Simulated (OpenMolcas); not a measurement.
**Ce³⁺: multiconfigurational calculation**

Ce³⁺, among 6 point charges of −1 e at 2.45 Å, trigonal antiprism (D3d), axial distortion 1.01, whose field is part of the energies. Computed at this level: state-averaged SS-CASPT2, IPEA shift 0.25, imaginary shift 0.1 hartree, closed shells 5s 5p correlated, active space 1 electron in the shell 4f, basis ANO-RCC-VDZP, DKH2 scalar Hamiltonian, spin-orbit coupling by RASSI with atomic mean-field integrals (OpenMolcas).

Input:
```
&GATEWAY
Coord
1

Ce 0.0 0.0 0.0
Basis=ANO-RCC-VDZP
Group=XYZ
NoMove
AngMom=0.0 0.0 0.0
AMFI
XField
3 Angstrom 0
0.000000 2.013838 1.395334 -1.000000
1.744035 -1.006919 1.395334 -1.000000
1.744035 1.006919 -1.395334 -1.000000
&SEWARD
&RASSCF
FileOrb=start.orb
Symmetry=2
Spin=2
nActEl=1 0 0
Inactive=15 12
Ras2=0 7
CIRoot=7 7 1
SDav=7
CIMx=300
Iter=120 100
PrWF=0.3
OrbListing=Nothing
MaxOrb=0
>>> COPY $Project.JobIph JOB001
&RASSI
NrOfJobIphs=1 7
1 2 3 4 5 6 7
IphNames
JOB001
EJob
SpinOrbit
DIPRint=1.0
SOCoupling=1000.0
Subsets=2
Property=9
'ANGMOM' 1 'ANGMOM' 2 'ANGMOM' 3 'MLTPL  1' 1 'MLTPL  1' 2 'MLTPL  1' 3
'AMFI' 1 'AMFI' 2 'AMFI' 3
SOProperty=3
'ANGMOM' 1 'ANGMOM' 2 'ANGMOM' 3
>>> COPY JOB001 $Project.JobIph
&CASPT2
Multistate=7 1 2 3 4 5 6 7
NoMult
Frozen=14 9
IPEA=0.25
Imaginary=0.1
MaxIter=60
WThr=0.0 0.3 0.05
PrWF=0.5
NoMix
```

The file start.orb holds starting orbitals from an earlier step. A driver script formed the levels outside the program, from RASSI's spin-orbit matrix and the CASPT2 energies (for multi-state variants, the effective Hamiltonian), averaged over the components of each term or state. The log and the time are those of the CASPT2 step.

Hardware: 1 CPU thread, shared host.

Command:
```bash
OMP_NUM_THREADS=1 MOLCAS_MEM=2252 MOLCAS_PROJECT=a pymolcas a.inp > a.log  # once for each step of the input, in one work folder
```

The program's output (extracts):
```
--- CASPT2 ---
Orbital specifications:
      -----------------------

      Symmetry species                           1   2
                                                ag  au
      Frozen orbitals                           14   9
      Inactive orbitals                          1   3
      Active orbitals                            0   7
      Secondary orbitals                        21  13
      Deleted orbitals                           0   0
      Number of basis functions                 36  32
Type of calculation                        SS-CASPT2
      Fock operator                              state-specific
      IPEA shift                                 0.25
      Real shift                                 0.00
      Imaginary shift                            0.10
      The input orbitals will be transformed to quasi-canonical
Reference energy:       -8855.9399148388
      E2 (Non-variational):      -0.1707858544
      Shift correction:          -0.0001750244
      E2 (Variational):          -0.1709608788
      Total energy:           -8856.1108757176
      Residual norm:              0.0000005045
      Reference weight:           0.94966
      Contributions to the CASPT2 correlation energy
      Active & Virtual Only:         -0.0000000000
      One Inactive Excited:          -0.0255113194
      Two Inactive Excited:          -0.1452745349
Reference energy:       -8855.9383904480
      E2 (Non-variational):      -0.1712305369
      Shift correction:          -0.0001785528
      E2 (Variational):          -0.1714090898
      Total energy:           -8856.1097995378
      Residual norm:              0.0000005985
      Reference weight:           0.94925
      Contributions to the CASPT2 correlation energy
      Active & Virtual Only:         -0.0000000000
      One Inactive Excited:          -0.0259555960
      Two Inactive Excited:          -0.1452749409
::    CASPT2 Root  1     Total energy:  -8856.11087572
::    CASPT2 Root  2     Total energy:  -8856.10979954
::    CASPT2 Root  3     Total energy:  -8856.10966631
::    CASPT2 Root  4     Total energy:  -8856.10857080
::    CASPT2 Root  5     Total energy:  -8856.10749708
::    CASPT2 Root  6     Total energy:  -8856.10740241
::    CASPT2 Root  7     Total energy:  -8856.10686167
```

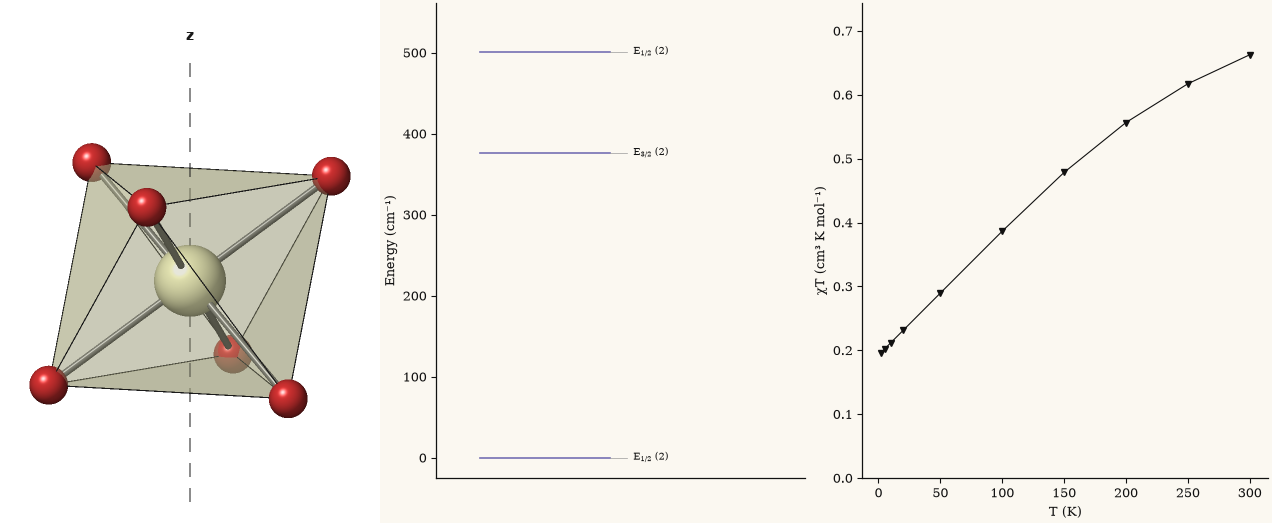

Ce³⁺ (4f) among 6 point charges of −1 e at 2.45 Å, arranged as: trigonal antiprism (D3d), axial distortion 1.01, with its levels and susceptibility. Labels give the representation in O, Td, D4 or D3 as the site allows (double group for half-integer spin) where it could be assigned and, in brackets, the degeneracy; spin-free states, where drawn, share the zero of the spin-orbit levels. Powder susceptibility by Van Vleck's formula. The ground level is E₁/₂, a Kramers doublet, 100 % from states of spin multiplicity 2, effective J = 2.51, with |mJ| = 1/2 the largest share (70 %). Its principal g values are 0.56, 1.71 and 1.71, easy-plane. The next level lies at 376 cm⁻¹ (E₃/₂). The lowest J multiplet spreads over 501 cm⁻¹. χT is 0.196 cm³ K mol⁻¹ at 2 K and 0.663 at 300 K, an effective moment of 2.30 μB.

Results in brief:

- outcome: converged
- energy of the lowest spin-free term: −8856.11088 hartree
- energy of the lowest spin-orbit level: −8856.11640 hartree
- CASPT2 correlation energy: −0.1710 hartree
- largest spread among components of a term: 29.2 cm⁻¹
- lowest reference weight: 0.949
- wall time: 1.4 s

Notes:

Limits: point charges have no covalency.
